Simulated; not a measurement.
## Geometry relaxation of Ru6S

Ru6S (slab, 7 atoms in the cell), computed with DFT PBE, scalar-relativistic, plane waves, PAW, PAW set soft_1, no spin polarisation.

The structure derives from an entry of the Crystallography Open Database. The input holds or restrains some coordinates. Forces given for the steps count only the free coordinates.

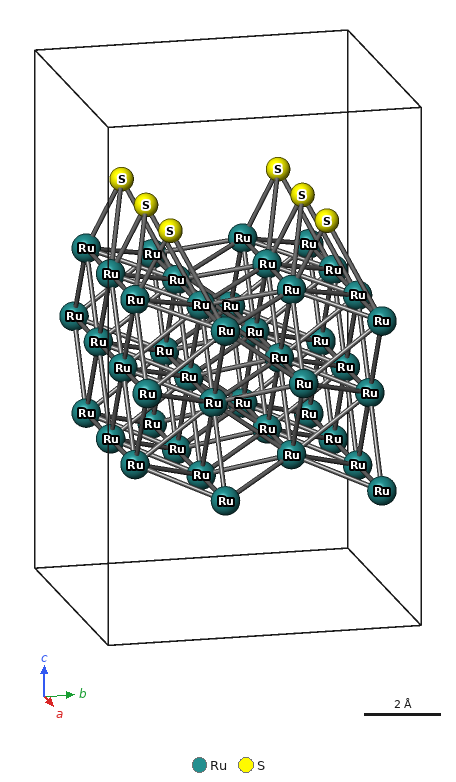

The structure as given in the input (ball-and-stick view of the 3 × 2 repeat of the cell, with the vacuum cut short, seen slightly off an axis). An atom can appear more than once, as a periodic image.

The input:
```yaml
crystal:
  lattice:
    - [2.7197977462, 0.0, 0.0]
    - [0.0, 4.296659764, 0.0]
    - [0.0, 0.0, 20.8383397922]
  atoms:
    - { symbol: Ru, position: [0.0, 0.75, 0.1919538716] }
    - { symbol: Ru, position: [0.5, 0.25, 0.2296314404] }
    - { symbol: Ru, position: [0.5, 0.75, 0.3049865779] }
    - { symbol: Ru, position: [0.0, 0.25, 0.3407382308] }
    - { symbol: Ru, position: [0.0, 0.75, 0.416857509] }
    - { symbol: Ru, position: [0.5, 0.25, 0.4481326193] }
    - { symbol: S, position: [0.6666666667, 0.45, 0.5425230321] }
basis:
  ecutwfc: 420
kpoints:
  mp_grid: { grid: [10, 6, 1] }
hamiltonian:
  xc: pbe
  pseudopotentials: { kind: paw, paw: { folder: soft_1 } }
scf:
  occupations: { method: gaussian, width: 0.1 }
output:
  forces: true
  eigenvalues: true
relax:
  adjacent_minimum: "off"
  f_tol: 0.025
  max_steps: 16
  constraints: [{ sites: [0, 1, 2, 3, 4, 5] }, { sites: [6], fix: xy }]
efield:
  axis: 3
  dipole_correction: true
  ramp_width: 0.04
```

Hardware: 4 threads of Intel Xeon (Granite Rapids), 32 GiB of memory available, shared host.

Launched with:
```bash
dft run input.yaml --threads 4 --pin off --max-ram 12288MiB --backend cpu --events-out ev --progress --plain --runs-dir out
```

What the program printed:
```
Engine: dft, x86_64-unknown-linux-gnu
Pseudopotentials: kind: paw
Pseudopotential: Ru, paw, valence charge 16, recommended cutoff 420 eV (normal), [file]
Pseudopotential: S, paw, valence charge 6, recommended cutoff 420 eV (normal), [file]
Functional definition: PBE
  parameter kappa = 0.804
  parameter beta = 0.06672455060314922
  exchange = pbe_x(kappa = kappa, mu = beta*pi^2/3)
  correlation = pbe_c(beta = beta)
Crystal: 7 atoms, lattice volume = 243.518 Å³
Basis set: ecut = 420 eV, 4775 PW (Γ), exchange–correlation on 40×60×288 points (8 copies of the dense FFT grid, shifted against one another)
Bands: 62, of which v1, the nominal top of the filled ones, is band 51 counted from 1 (50 counted from 0)
Symmetry: 1 space group operations
Space group: P1 (ITA 1), of the structure as read, at distance tolerance 6.2e-5 Å
k-points: 32 of 60 (time reversal used)
Non-local potential: Ru, projectors of the file, l = 0: 3, l = 1: 2, l = 2: 2, l = 3: 1
Non-local potential: S, projectors of the file, l = 0: 2, l = 1: 2, l = 2: 1
PAW form: soft (Blöchl's): semilocal exchange-correlation on the pseudo side does not see the compensation charge
PAW one-centre angular grid: Ru, 590 points (default); XC on 64 Gauss nodes
PAW one-centre angular grid: S, 110 points (default); XC on 64 Gauss nodes
Initial density: superposition of atomic densities (neutral atoms: chi_scale 0, normalization atom)
Initial wavefunctions: pseudopotential atomic-orbital guess
Functional: x = pbe(κ = 0.804, μ = 0.2195149727645171), c = pbe(β = 0.06672455060314922)
SCF iter   1: F=—  HF=-36174.683083 eV  |F-HF|=—  |Δ(HF+E_count)|=         —  Δρ=6.89e-2  dr2=1.73e1  ethr=3.10e-3  p=0.000 e·Å  D=8.88e-7 V/Å  ΔV_dip=-0.00 eV  dr2_dipole=1.76e0  V_vac-E_F(+/−)=5.83/5.83 eV  ⟨swp⟩=8.8  Hψ=9048  notcnv=0
efield: sawtooth ramp at fractional position 0.8472 (placed from the atoms, in the widest stretch of the axis that holds none; the zero of the levels goes with the place), width 0.0400; the density the first Hamiltonian is built on has a dipole p = 0.000 e·Å; the dipole correction subtracts the counter field D = 8.88e-7 V/Å, which shifts the + side's vacuum level by -0.00 eV against the − side's; the planar-averaged density in the ramp window peaks in size at 1.9e-6 e/Å³
preconditioner: auto → LDOS  [metal: Δε(μ)=0.005 eV  Ē_g=5.282 eV  σ=0.100 eV  W_gap=0.03  n_scr=46 (ndim 8)  ℏωp=17.5 eV  f_vac=0.517  D(μ)=7.62/eV (n_scr^D=46)  β→1.0]
SCF iter   2: F=—  HF=-36175.178970 eV  |F-HF|=—  |Δ(HF+E_count)|=   4.96e-1  Δρ=6.94e-2  dr2=1.71e1  ethr=3.10e-3  p=-0.040 e·Å  D=-2.99e-2 V/Å  ΔV_dip=0.62 eV  dr2_dipole=4.66e-1  V_vac-E_F(+/−)=5.23/4.61 eV  ⟨swp⟩=3.7  Hψ=5435  notcnv=0  defer=63
SCF iter   3: F=—  HF=-36170.933065 eV  |F-HF|=—  |Δ(HF+E_count)|=    4.25e0  Δρ=6.12e-3  dr2=2.26e-1  ethr=3.10e-3  p=-0.022 e·Å  D=-1.60e-2 V/Å  ΔV_dip=0.33 eV  dr2_dipole=1.34e-1  V_vac-E_F(+/−)=5.36/5.03 eV  ⟨swp⟩=3.0  Hψ=4769  notcnv=0  defer=59
SCF iter   4: F=—  HF=-36170.914527 eV  |F-HF|=—  |Δ(HF+E_count)|=   1.85e-2  Δρ=2.31e-3  dr2=2.50e-2  ethr=2.22e-4  p=-0.036 e·Å  D=-2.68e-2 V/Å  ΔV_dip=0.56 eV  dr2_dipole=4.72e-3  V_vac-E_F(+/−)=5.40/4.85 eV  ⟨swp⟩=2.0  Hψ=3232  notcnv=0  defer=59
SCF iter   5: F=—  HF=-36170.913875 eV  |F-HF|=—  |Δ(HF+E_count)|=   6.52e-4  Δρ=7.44e-4  dr2=3.39e-3  ethr=2.45e-5  p=-0.038 e·Å  D=-2.80e-2 V/Å  ΔV_dip=0.58 eV  dr2_dipole=5.30e-6  V_vac-E_F(+/−)=5.36/4.78 eV  ⟨swp⟩=2.3  Hψ=3019  notcnv=0  defer=59
SCF iter   6: F=—  HF=-36170.913988 eV  |F-HF|=—  |Δ(HF+E_count)|=   1.13e-4  Δρ=3.42e-4  dr2=6.67e-4  ethr=3.33e-6  p=-0.039 e·Å  D=-2.92e-2 V/Å  ΔV_dip=0.61 eV  dr2_dipole=1.08e-4  V_vac-E_F(+/−)=5.37/4.76 eV  ⟨swp⟩=2.4  Hψ=3204  notcnv=0  defer=59
SCF iter   7: F=—  HF=-36170.913976 eV  |F-HF|=—  |Δ(HF+E_count)|=   1.18e-5  Δρ=1.13e-4  dr2=1.03e-4  ethr=6.54e-7  p=-0.040 e·Å  D=-3.00e-2 V/Å  ΔV_dip=0.62 eV  dr2_dipole=3.57e-5  V_vac-E_F(+/−)=5.37/4.74 eV  ⟨swp⟩=2.3  Hψ=2949  notcnv=0  defer=59
SCF iter   8: F=-36170.913970 eV  HF=-36170.913967 eV  |F-HF|=2.90e-6  |Δ(HF+E_count)|=   9.00e-6  Δρ=4.63e-5  dr2=5.32e-6  ethr=1.53e-8  p=-0.041 e·Å  D=-3.03e-2 V/Å  ΔV_dip=0.63 eV  dr2_dipole=1.51e-6  V_vac-E_F(+/−)=5.36/4.73 eV  ⟨swp⟩=13.3  Hψ=10917  notcnv=0
SCF 1 converged in 8 iterations: F = -36170.913970 eV  dr2 = 5.32e-6
  greatest PAW one-centre occupation: 1.000 electrons in one spin orbital (limit 2), on the Ru atom at site 5 (counted from 0), in its partial waves of l = 0
relax step   1: F+E_penalty+E_count = -36170.91396986 eV  Δ(F+E_penalty+E_count) = +0.000e0 eV  max|allowed force component| = 5.522e-2 eV/Å  Δτ_max = 0.0000 Å  (8 SCF iters, dr2 threshold 1.56e-5 eV, accepted)
Initial density: handed on by an earlier stage of this run
Initial wavefunctions: those handed on with the density
iter 1 solved again at ethr=2.28e-7 eV; its pass at ethr=3.10e-3 eV (dr2=2.33e-4 eV) is discarded
SCF iter   1: F=—  HF=-36170.914176 eV  |F-HF|=—  |Δ(HF+E_count)|=         —  Δρ=1.42e-4  dr2=2.31e-4  ethr=2.28e-7  p=-0.041 e·Å  D=-3.03e-2 V/Å  ΔV_dip=0.63 eV  dr2_dipole=1.21e-4  V_vac-E_F(+/−)=5.36/4.73 eV  ⟨swp⟩=2.0  Hψ=5592  notcnv=0
efield: sawtooth ramp at fractional position 0.8472 (handed on by an earlier solve), width 0.0400; the density the first Hamiltonian is built on has a dipole p = -0.041 e·Å; the dipole correction subtracts the counter field D = -3.03e-2 V/Å, which shifts the + side's vacuum level by +0.63 eV against the − side's; the planar-averaged density in the ramp window peaks in size at 2.9e-6 e/Å³
preconditioner: auto → LDOS  [metal: Δε(μ)=0.002 eV  Ē_g=4.906 eV  σ=0.100 eV  W_gap=0.01  n_scr=46 (ndim 8)  ℏωp=17.5 eV  f_vac=0.523  D(μ)=8.97/eV (n_scr^D=60)  β→1.0]
SCF iter   2: F=—  HF=-36170.914168 eV  |F-HF|=—  |Δ(HF+E_count)|=   7.77e-6  Δρ=6.84e-5  dr2=4.15e-5  ethr=2.27e-7  p=-0.042 e·Å  D=-3.09e-2 V/Å  ΔV_dip=0.64 eV  dr2_dipole=5.54e-6  V_vac-E_F(+/−)=5.37/4.73 eV  ⟨swp⟩=2.0  Hψ=2673  notcnv=0
SCF iter   3: F=—  HF=-36170.914109 eV  |F-HF|=—  |Δ(HF+E_count)|=   5.89e-5  Δρ=7.93e-5  dr2=3.02e-5  ethr=4.07e-8  p=-0.042 e·Å  D=-3.09e-2 V/Å  ΔV_dip=0.64 eV  dr2_dipole=2.19e-7  V_vac-E_F(+/−)=5.37/4.73 eV  ⟨swp⟩=3.1  Hψ=3898  notcnv=0
SCF iter   4: F=—  HF=-36170.914101 eV  |F-HF|=—  |Δ(HF+E_count)|=   7.69e-6  Δρ=1.11e-5  dr2=8.36e-7  ethr=2.96e-8  p=-0.042 e·Å  D=-3.10e-2 V/Å  ΔV_dip=0.65 eV  dr2_dipole=3.49e-8  V_vac-E_F(+/−)=5.37/4.73 eV  ⟨swp⟩=2.6  Hψ=3176  notcnv=0
SCF iter   5: F=—  HF=-36170.914101 eV  |F-HF|=—  |Δ(HF+E_count)|=   2.40e-8  Δρ=5.06e-6  dr2=1.11e-7  ethr=8.20e-10  p=-0.042 e·Å  D=-3.10e-2 V/Å  ΔV_dip=0.65 eV  dr2_dipole=2.64e-9  V_vac-E_F(+/−)=5.37/4.73 eV  ⟨swp⟩=3.1  Hψ=3749  notcnv=0
SCF iter   6: F=-36170.914102 eV  HF=-36170.914102 eV  |F-HF|=9.07e-9  |Δ(HF+E_count)|=   5.65e-8  Δρ=1.19e-6  dr2=8.04e-9  ethr=9.80e-11  p=-0.042 e·Å  D=-3.10e-2 V/Å  ΔV_dip=0.65 eV  dr2_dipole=1.95e-10  V_vac-E_F(+/−)=5.37/4.73 eV  ⟨swp⟩=10.1  Hψ=8351  notcnv=0
SCF 2 converged in 6 iterations: F = -36170.914102 eV  dr2 = 8.04e-9
relax step   2: F+E_penalty+E_count = -36170.91410154 eV  Δ(F+E_penalty+E_count) = -1.317e-4 eV  max|allowed force component| = 1.471e-2 eV/Å  Δτ_max = 0.0037 Å  (6 SCF iters, accepted)
```

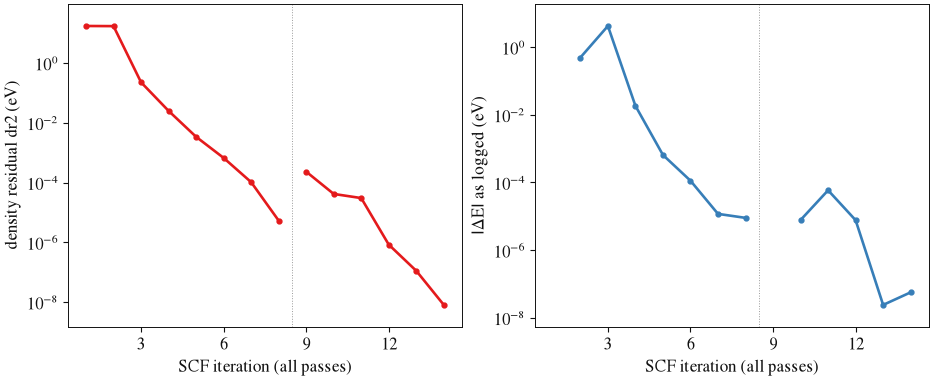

Convergence of the self-consistent field: density residual dr2 and size of the energy change against the SCF iteration. The dotted lines part the SCF passes of the relaxation: geometry steps, rejected trials and re-solves on a re-selected basis. The passes take 8 and 6 iterations.

```
SCF converged after 6 iterations
Free energy (F): -36170.914102 eV
Harris-Foulkes:  -36170.914102 eV  (|F-HF|=9.07e-9)
Internal energy: -36170.869231 eV  (E = F + TS)
E sigma→0 (E₀):  -36170.891666 eV
Entropy (-TS):   -0.044871 eV (-6.410 meV/atom)
Fermi energy:    5.389062 eV
Dipole field:    D = -0.030980 V/Å  (p = -0.041692 e·Å, saw-weighted, corrected)
Work function:   Φ+ = 5.3714 eV   Φ− = 4.7258 eV
Levels:          The Fermi level and band energies are counted from a zero that moves with the ramp; work functions are not
--- Per-component energies (eV) ---
  E_band       = -2052.131616
  E_kinetic    = 2857.488488
  E_local      = -122433.166993  (includes V_loc(G=0)·N_el)
  E_nonlocal   = 2517.003324
  E_hartree    = 59050.554069
  E_xc         = -1102.369901
  E_vxc        = -1363.640386  (∫ρ·V_xc dr)
  E_paw        = -21619.427623  (= ΣΔE_a)
  E_vpaw       = -1728.793155  (= ΣTr[D̂ρ^β])
  E_aug_tail   = 0.003806  (compensation charges beyond the density's cutoff)
  E_efield     = 0.000646  (sawtooth field / dipole correction)
  E_vefield    = -2.119631  (∫n·V_field dr)
  E_ewald      = 44559.044952
  E_smearing   = -0.044871  (= −TS)
  E_closure    = -0.000000  (closes the sum)
  Σ components = -36170.914102   (vs F -36170.914102, Δ=0.00e0)
--- Forces (eV/Å), atoms counted from 1 ---
  atom   1  Ru     0.00806701     0.04987185     0.90948381
  atom   2  Ru    -0.09816852    -0.10186745    -0.66524753
  atom   3  Ru     0.04541051    -0.08144699    -0.08635480
  atom   4  Ru    -0.12971967     0.24399935    -0.45982591
  atom   5  Ru     0.00038223     0.45696814    -0.29961645
  atom   6  Ru     0.19713825    -0.89609874     0.58683992
  atom   7  S     -0.02310698     0.32857679     0.01470709
  max |Σ_I F_I| component: 1.39e-5 eV/Å
--- Band table (eV; the first three rows and the last of 32) ---
  k-point 0: bands = ["-67.8167", "-67.6767", "-67.6089", "-67.4838", "-67.4591", "-67.1758", "-38.2324", "-38.0531", "-37.9674", "-37.8611", "-37.7316", "-37.6120", "-37.5564", "-37.3886", "-37.3776", "-37.3332", "-37.3231", "-37.2474", "-37.2262", "-37.1344", "-37.1053", "-37.1035", "-36.9707", "-36.8586", "-8.2643", "-1.9337", "-0.6269", "-0.5564", "-0.2755", "0.0012", "0.1765", "0.4099", "1.1305", "1.6688", "2.3551", "2.4273", "2.5112", "2.9308", "3.0393", "3.1259", "3.2909", "3.3906", "3.5562", "3.6093", "3.7397", "3.8222", "3.9111", "4.0964", "4.2879", "4.4081", "4.7580", "4.8105", "5.2818", "5.3350", "6.3796", "6.4779", "6.7015", "6.7946", "7.2125", "7.2683", "7.8479", "8.0449"]
  k-point 1: bands = ["-67.8061", "-67.6813", "-67.6058", "-67.4815", "-67.4678", "-67.1791", "-38.1773", "-38.0930", "-37.9334", "-37.8709", "-37.6527", "-37.5971", "-37.5694", "-37.4269", "-37.3841", "-37.3317", "-37.2915", "-37.2739", "-37.2189", "-37.1798", "-37.1242", "-37.1002", "-36.9983", "-36.8667", "-8.2428", "-1.6602", "-0.5981", "-0.5020", "-0.2536", "-0.0989", "0.4426", "0.7544", "1.2278", "1.4836", "2.1217", "2.3439", "2.5624", "2.6210", "2.8299", "2.8967", "2.9813", "3.2534", "3.2810", "3.5967", "3.6972", "4.0478", "4.1362", "4.2647", "4.6709", "4.8258", "4.9711", "5.1476", "5.2141", "5.6207", "6.2722", "6.3788", "6.5429", "6.7182", "6.9754", "7.0919", "7.2345", "8.0583"]
  k-point 2: bands = ["-67.7780", "-67.7006", "-67.5927", "-67.4900", "-67.4756", "-67.1860", "-38.1322", "-38.0483", "-37.9443", "-37.7797", "-37.6406", "-37.5466", "-37.4996", "-37.4613", "-37.4218", "-37.3772", "-37.3165", "-37.2899", "-37.2356", "-37.2037", "-37.1691", "-37.1019", "-37.0522", "-36.8840", "-8.1994", "-0.9749", "-0.6021", "-0.2853", "-0.0151", "0.2112", "0.7153", "0.8356", "1.0508", "1.3836", "1.4833", "2.0449", "2.3009", "2.5084", "2.6670", "2.7677", "3.1104", "3.1473", "3.3446", "3.5904", "3.7009", "3.8182", "4.2880", "4.5178", "5.0601", "5.0897", "5.1469", "5.4066", "5.6437", "5.6907", "6.0981", "6.2441", "6.4384", "6.4803", "6.6799", "6.8057", "6.9478", "8.0863"]
  k-point 31: bands = ["-67.6960", "-67.6592", "-67.5425", "-67.4570", "-67.4272", "-67.1407", "-38.2071", "-38.1804", "-38.1164", "-38.0262", "-37.8667", "-37.8284", "-37.6789", "-37.5213", "-37.5138", "-37.5039", "-37.4585", "-37.3243", "-37.2924", "-37.2886", "-37.2742", "-37.1501", "-37.0975", "-37.0582", "-6.1167", "-0.7312", "-0.3732", "-0.2707", "-0.2062", "0.0615", "0.4503", "0.7260", "0.9838", "1.1570", "1.2872", "1.5267", "1.8094", "2.0761", "2.8563", "3.1313", "3.5788", "3.7444", "3.8615", "3.8733", "4.1574", "4.3700", "4.6191", "4.9248", "5.5485", "5.6197", "6.0644", "6.0930", "6.4748", "6.5735", "6.7321", "7.0203", "7.0649", "7.3565", "8.7344", "8.8534", "9.4716", "9.7066"]
--- Relaxed structure (2 steps of the walk, 2 accepted, 0 SCFs on fresh bases) ---
  F+E_penalty+E_count = -36170.91410154 eV   max|allowed force component| = 1.471e-2 eV/Å
  atoms:
    - { symbol: Ru, position: [0.0, 0.75, 0.19195387159999996] }
    - { symbol: Ru, position: [0.5, 0.25, 0.22963144039999997] }
    - { symbol: Ru, position: [0.5, 0.75, 0.3049865779] }
    - { symbol: Ru, position: [0.0, 0.25, 0.3407382308] }
    - { symbol: Ru, position: [0.0, 0.75, 0.416857509] }
    - { symbol: Ru, position: [0.5, 0.25, 0.4481326193] }
    - { symbol: S, position: [0.6666666667, 0.45, 0.5427003068844823] }
```

Trajectory as extended XYZ (Å, eV, eV/Å), 2 frames, from step=1 to step=2:
```
7
Lattice="2.7198 0.0000 0.0000 0.0000 4.2967 0.0000 0.0000 0.0000 20.8383" Properties=species:S:1:pos:R:3:forces:R:3 step=1 energy=-36170.91397
Ru    0.0000    3.2225    4.0000    0.0078   0.0500   0.9089
Ru    1.3599    1.0742    4.7851   -0.0983  -0.1019  -0.6643
Ru    1.3599    3.2225    6.3554    0.0459  -0.0823  -0.0877
Ru    0.0000    1.0742    7.1004   -0.1299   0.2454  -0.4618
Ru    0.0000    3.2225    8.6866   -0.0005   0.4573  -0.2987
Ru    1.3599    1.0742    9.3383    0.1907  -0.9163   0.5488
S     1.8132    1.9335   11.3053   -0.0156   0.3480   0.0552
7
Lattice="2.7198 0.0000 0.0000 0.0000 4.2967 0.0000 0.0000 0.0000 20.8383" Properties=species:S:1:pos:R:3:forces:R:3 step=2 energy=-36170.91410
Ru    0.0000    3.2225    4.0000    0.0081   0.0499   0.9095
Ru    1.3599    1.0742    4.7851   -0.0982  -0.1019  -0.6652
Ru    1.3599    3.2225    6.3554    0.0454  -0.0814  -0.0864
Ru    0.0000    1.0742    7.1004   -0.1297   0.2440  -0.4598
Ru    0.0000    3.2225    8.6866    0.0004   0.4570  -0.2996
Ru    1.3599    1.0742    9.3383    0.1971  -0.8961   0.5868
S     1.8132    1.9335   11.3090   -0.0231   0.3286   0.0147
```

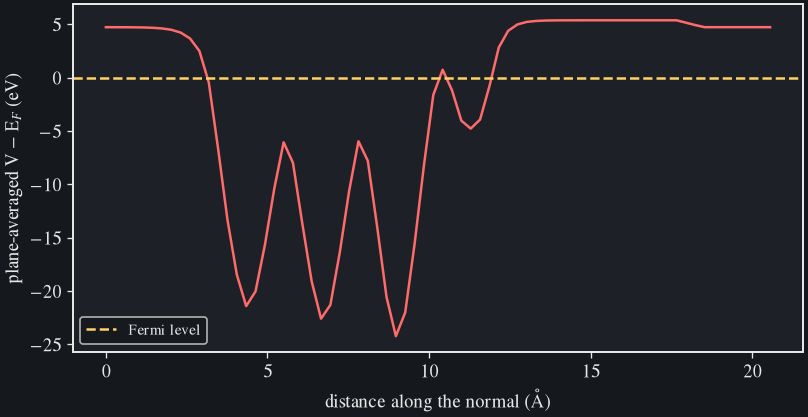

Plane average of the electrostatic potential energy of an electron across the cell, from the Fermi level. The vacuum level lies 5.37 eV above the Fermi level on the upper side and 4.73 eV on the lower.

Results in brief:

```csv
quantity,value
outcome,converged under the restraints of the input
electrons treated,102
free energy,−36170.9141 eV
"work function, top face",5.37 eV
"work function, bottom face",4.73 eV
Fermi energy,5.389 eV
gap on the k-point mesh,none (metallic)
final volume,243.52 Å³
work function (upper face),5.37 eV
"largest force (length of the vector) at the end, held atoms and coordinates included",1.089 eV/Å
wall time,13 s (CPU time 49 s)
peak memory,0.87 GiB
```
